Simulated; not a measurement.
**Bands by layer and vacuum level of the (100) face of bcc K (6-atom slab)**

How far below the vacuum do the levels of the (100) face of bcc K (6-atom slab) lie, and where along the normal do they sit?

Program: an electronic-structure code. Level of theory: DFT, PBEsol, plane-wave PAW, default files, scalar-relativistic. Results are calculated unless marked as measured.

**1. Set-up**

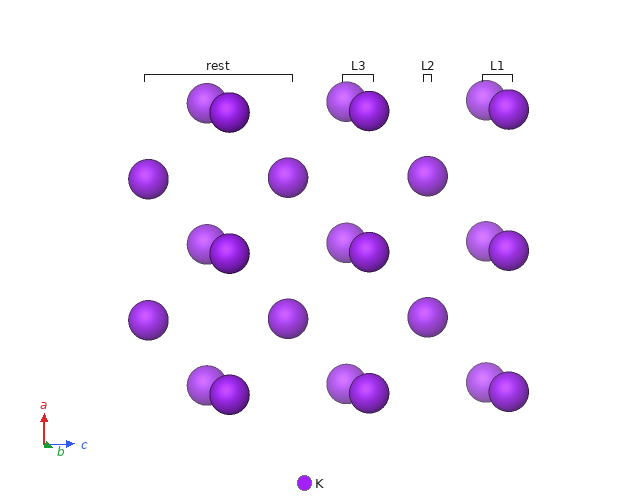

Start, viewed from the side, with the c axis across the page; potassium purple. 2×1×1 cells are drawn. Some periodic images of atoms are drawn too.

The cell holds 6 atoms: 6 K. Cell: a = 5.225 Å, b = 5.225 Å, c = 26.062 Å, α = 90.0°, β = 90.0°, γ = 90.0°. It derives from K. How the cell was made: stoichiometric; both faces alike. Regions: L1, 1 atom (1 K); L2, 1 atom (1 K); L3, 1 atom (1 K); rest, 3 atoms (3 K). Vacuum lies along c.

**2. Relaxing the atoms**

The cut or typed positions aren't at rest, and spectra shift with geometry, so the relaxation comes first. 2 atoms are held to stand for the bulk.

Input file input.yaml:

```yaml
crystal:
  lattice:
    - [5.225, 0.0, 0.0]
    - [0.0, 5.225, 0.0]
    - [0.0, 0.0, 26.0625]
  atoms:
    - { symbol: K, position: [1.0, 1.0, 0.75059952] }
    - { symbol: K, position: [0.5, 0.5, 0.650359712] }
    - { symbol: K, position: [1.0, 1.0, 0.550119904] }
    - { symbol: K, position: [0.5, 0.5, 0.449880096] }
    - { symbol: K, position: [1.0, 1.0, 0.349640288] }
    - { symbol: K, position: [0.5, 0.5, 0.24940048] }
kpoints:
  mp_grid: { grid: [6, 6, 1] }
scf:
  occupations: { method: fermi_dirac, width: 0.05 }
  n_extra_bands: 8
hamiltonian:
  xc: pbesol
  pseudopotentials: { kind: paw }
output:
  forces: true
  write_potential: true
  volumetric_format: []
relax:
  f_tol: 0.03
  max_steps: 45
  constraints: [{ sites: [2, 3] }]
```

The run is started by

```
$ dft run input.yaml --threads 4 --pin off --max-ram 10240MiB --backend cpu --events-out ev --progress --plain --runs-dir out
```

Numbers of over 12 decimals in the logs are rounded to 6 here.

The program printed:

```text
scf.n_extra_bands = 8 over 27 filled bands (N_el = 54.0): the run solves 35 bands
Engine: dft, x86_64-unknown-linux-gnu
Pseudopotentials: kind: paw
Pseudopotential: K, paw, valence charge 9, recommended cutoff 420 eV (normal), K.paw
Functional definition: PBEsol
  exchange = pbesol_x
  correlation = pbesol_c
Crystal: 6 atoms, lattice volume = 711.523 Å³
Basis set: ecut = 420 eV, 13983 PW (Γ), exchange–correlation on 72×72×360 points (8 copies of the dense FFT grid, shifted against one another)
Bands: 35, of which v1, the nominal top of the filled ones, is band 27 counted from 1 (26 counted from 0)
Symmetry: 16 space group operations
Space group: P4/nmm (ITA 129), of the structure as read, at distance tolerance 8.9e-5 Å
k-points: 10 of 36
Non-local potential: K, projectors of the file, l = 0: 3, l = 1: 2, l = 2: 2
PAW form: soft (Blöchl's): semilocal exchange-correlation on the pseudo side does not see the compensation charge
PAW frozen core: K, regenerated for the run's functional, and the local potential with it (the file was generated under x = pbe(κ = 0.804, μ = 0.219515), c = pbe(β = 0.066725))
PAW one-centre angular grid: K, 110 points (default); XC on 64 Gauss nodes
Initial density: superposition of atomic densities (neutral atoms: chi_scale 0, normalization atom), corrected by the library's trained network
Initial wavefunctions: pseudopotential atomic-orbital guess
Functional: x = pbesol(κ = 0.804, μ = 0.123457), c = pbesol(β = 0.046)
SCF iter   1: F=—  HF=-9095.766689 eV  |F-HF|=—  |Δ(HF+E_count)|=         —  Δρ=9.54e-4  dr2=9.76e-3  ethr=1.77e-3  ⟨swp⟩=11.7  Hψ=1909  notcnv=0
preconditioner: auto → LDOS  [metal: Δε(μ)=0.117 eV  Ē_g=1.950 eV  σ=0.050 eV  W_gap=0.44  n_scr=78 (ndim 8)  ℏωp=3.4 eV  f_vac=0.349  D(μ)=3.87/eV (n_scr^D=8)  β→1.0]
SCF iter   2: F=—  HF=-9095.768723 eV  |F-HF|=—  |Δ(HF+E_count)|=   2.03e-3  Δρ=4.06e-4  dr2=1.77e-3  ethr=1.81e-5  ⟨swp⟩=2.7  Hψ=736  notcnv=0  defer=1
SCF iter   3: F=—  HF=-9095.768520 eV  |F-HF|=—  |Δ(HF+E_count)|=   2.03e-4  Δρ=1.60e-4  dr2=2.93e-4  ethr=3.29e-6  ⟨swp⟩=2.0  Hψ=595  notcnv=0  defer=1
SCF iter   4: F=—  HF=-9095.768481 eV  |F-HF|=—  |Δ(HF+E_count)|=   3.92e-5  Δρ=7.33e-5  dr2=4.49e-5  ethr=5.43e-7  ⟨swp⟩=2.0  Hψ=496  notcnv=0  defer=1
iter 5 did not close the SCF: its close was put off for the readings that it lacked (scf_convergence_deferred on its scf_iter line)
SCF iter   5: F=-9095.768472 eV  HF=-9095.768473 eV  |F-HF|=4.96e-7  |Δ(HF+E_count)|=   8.07e-6  Δρ=1.14e-5  dr2=2.98e-6  ethr=8.32e-8  ⟨swp⟩=2.6  Hψ=632  notcnv=0  defer=1
SCF iter   6: F=-9095.768473 eV  HF=-9095.768473 eV  |F-HF|=2.32e-8  |Δ(HF+E_count)|=   6.95e-9  Δρ=2.76e-6  dr2=1.77e-7  ethr=5.52e-9  ⟨swp⟩=10.0  Hψ=2511  notcnv=0
SCF 1 converged in 6 iterations: F = -9095.768473 eV  dr2 = 1.77e-7
  greatest PAW one-centre occupation: 0.987 electrons in one spin orbital (limit 2), on the K atom at site 4 (counted from 0), in its partial waves of l = 0
relax step   1: F+E_penalty+E_count = -9095.76847283 eV  Δ(F+E_penalty+E_count) = +0.000e0 eV  max|allowed force component| = 1.631e-2 eV/Å  Δτ_max = 0.0000 Å  (6 SCF iters, dr2 threshold 2.25e-5 eV, accepted)
Initial density: handed on by an earlier stage of this run
Initial wavefunctions: those handed on with the density
iter 1 solved again at ethr=3.27e-10 eV; its pass at ethr=3.10e-3 eV (dr2=1.76e-7 eV) is discarded
SCF iter   1: F=—  HF=-9095.768455 eV  |F-HF|=—  |Δ(HF+E_count)|=         —  Δρ=2.73e-6  dr2=1.76e-7  ethr=3.27e-10  ⟨swp⟩=1.2  Hψ=942  notcnv=0  defer=1
preconditioner: auto → LDOS  [metal: Δε(μ)=0.104 eV  Ē_g=1.945 eV  σ=0.050 eV  W_gap=0.41  n_scr=78 (ndim 8)  ℏωp=3.4 eV  f_vac=0.351  D(μ)=4.01/eV (n_scr^D=8)  β→1.0]
SCF iter   2: F=-9095.768473 eV  HF=-9095.768473 eV  |F-HF|=4.03e-9  |Δ(HF+E_count)|=   1.77e-5  Δρ=1.60e-6  dr2=3.14e-8  ethr=1.85e-10  ⟨swp⟩=7.1  Hψ=2247  notcnv=0
SCF 2 converged in 2 iterations: F = -9095.768473 eV  dr2 = 3.14e-8
relax step   2: F+E_penalty+E_count = -9095.76847285 eV  Δ(F+E_penalty+E_count) = -2.108e-8 eV  max|allowed force component| = 1.632e-2 eV/Å  Δτ_max = 0.0000 Å  (2 SCF iters, accepted)
NSCF: frozen V_eff on 10 k-points
the band table was solved once a step of the walk had ended and its energy, with any forces and stress, was formed, with the checks that follow a solve (1780 applications of the Hamiltonian). They found nothing against the state; the energy, forces and stress were not computed again (output.eigenvalues in the input reference)
WARN: The output density's exchange-correlation potential varies sharply where the density is thin. Do not read a vacuum level from v_tot or v_xc, or from such a field of the output density. On a cell that repeats whose density bears no net charge and no dipole along the vacuum's axis use v_es (v_loc + v_h of the components); under efield.dipole_correction with no amplitude use v_es + v_field, which holds any externa [...]
SCF converged after 2 iterations
Free energy (F): -9095.768473 eV
Harris-Foulkes:  -9095.768473 eV  (|F-HF|=4.03e-9)
Internal energy: -9095.735242 eV  (E = F + TS)
E sigma→0 (E₀):  -9095.751858 eV
Entropy (-TS):   -0.033231 eV (-5.538 meV/atom)
Fermi energy:    0.267465 eV
--- Per-component energies (eV) ---
  E_band       = -937.747448
  E_kinetic    = 1510.828739
  E_local      = -11399.003719  (includes V_loc(G=0)·N_el)
  E_nonlocal   = 82.884240
  E_hartree    = 5006.526713
  E_xc         = -791.116202
  E_vxc        = -969.058679  (∫ρ·V_xc dr)
  E_paw        = -4570.836406  (= ΣΔE_a)
  E_vpaw       = -176.446085  (= ΣTr[D̂ρ^β])
  E_aug_tail   = -0.000020  (compensation charges beyond the density's cutoff)
  E_ewald      = 1064.334102
  E_core_change = 0.647311  (= ΣΔE_core)
  E_smearing   = -0.033231  (= −TS)
  E_closure    = -0.000000  (closes the sum)
  Σ components = -9095.768473   (vs F -9095.768473, Δ=0.00e0)
--- Forces (eV/Å), atoms counted from 1 ---
  atom   1  K      0.00000000     0.00000000    -0.00137922
  atom   2  K      0.00000000     0.00000000    -0.01631963
  atom   3  K     -0.00000000     0.00000000     0.01811915
  atom   4  K     -0.00000000     0.00000000    -0.01811915
  atom   5  K     -0.00000000     0.00000000     0.01631963
  atom   6  K     -0.00000000     0.00000000     0.00137922
  max |Σ_I F_I| component: 1.08e-18 eV/Å
--- Band table (eV; the first three rows and the last of 10) ---
  k-point 0: bands = [... 23 lower, -15.2029, -1.8075, -1.4426, -0.8819, -0.1648, 0.5538, 1.2682, 1.7818, ... 4 higher]
  k-point 1: bands = [... 23 lower, -15.2041, -1.6326, -1.2725, -0.7193, -0.0117, 0.6956, 1.3817, 1.6564, ... 4 higher]
  k-point 2: bands = [... 23 lower, -15.2065, -1.1234, -0.7776, -0.2479, 0.4282, 0.6661, 0.9635, 1.1068, ... 4 higher]
  k-point 9: bands = [... 23 lower, -15.2083, 0.8409, 0.8409, 1.0368, 1.0368, 1.2088, 1.2088, 1.2453, ... 4 higher]
--- Relaxed structure (2 steps of the walk, 2 accepted, 0 SCFs on fresh bases) ---
  F+E_penalty+E_count = -9095.76847285 eV   max|allowed force component| = 1.632e-2 eV/Å
  atoms:
    - { symbol: K, position: [1.0, 1.0, 0.750600] }
    - { symbol: K, position: [0.5, 0.5, 0.650359712] }
    - { symbol: K, position: [1.0, 1.0, 0.550120] }
    - { symbol: K, position: [0.5, 0.5, 0.449880] }
    - { symbol: K, position: [1.0, 1.0, 0.349640] }
    - { symbol: K, position: [0.5, 0.5, 0.249400] }
```

Wall time 9.6 s (4 threads of Intel Xeon Platinum 8488C (Sapphire Rapids), shared host); peak memory 1 GiB.

No atom moved by 0.005 Å in the relaxation.

This step gave:

| Quantity | Value |
| --- | --- |
| free energy | -9095.7685 eV |
| energy at zero smearing | -9095.7519 eV |
| smearing term TS | 0.03323 eV |
| Fermi energy | 0.2675 eV |
| symmetry operations | 16 |
| work function, upper face | 2.237 eV |
| work function, lower face | 2.237 eV |

(Part 1 of 2 ends here.)

[Logs are printed without paths, hosts, clocks, repeated set-up lines and the standing remarks that a program may print on its own settings, such as how far it seeks lower states.]

[Hosts, paths, dates, database ids (printed as entryN), source tags and the programs' standing remarks are cut or masked in the printed files.]

[Maps of the electrostatic potential energy from the program leave out the sawtooth potential of an applied field or a dipole correction, so their vacuum need not be flat; work functions include it.]
